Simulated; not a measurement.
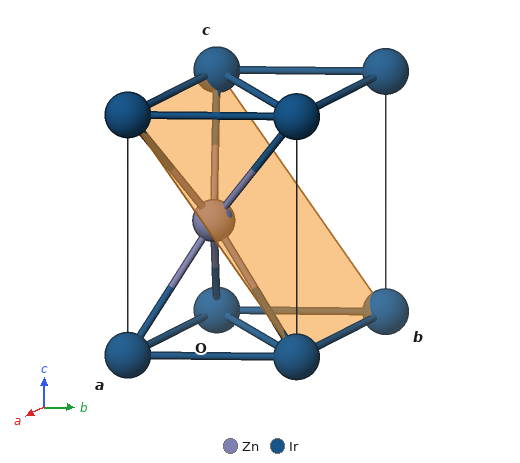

Every member of one family of equally spaced planes, hx + ky + lz = a whole number, that cuts the unit cell is shaded (one member passes through the origin O, touching the cell only at an edge or corner). Crystal: ZnIr, the input geometry of an electronic-structure calculation (not necessarily at equilibrium). Geometry calculated from the standardised cell; symmetry tolerance 0.002 Å.

a = 2.777 Å, b = 2.777 Å, c = 4.164 Å, α = 90.00°, β = 90.00°, γ = 120.00°.

> Index the planes.

(0 1 1), in four indices (0 1 −1 1); the opposite sign names the same planes. The member next to the origin meets the axes a never, b at 1, c at 1.

> What is the spacing?

d = 2.083 Å.

> Which atoms of the cell lie in these planes (within 0.03 Å)?

The Ir atom.

> The space group is P-6m2, No. 187. How many reflections hkl are equivalent to this one (itself included), and does it occur?

12 reflections are equivalent in the Laue class 6/mmm. The space group allows the reflection.

The PBEsol single point behind this (2 atoms in its input) took 14 s of wall time on one thread (processor not recorded). The program was a development build.
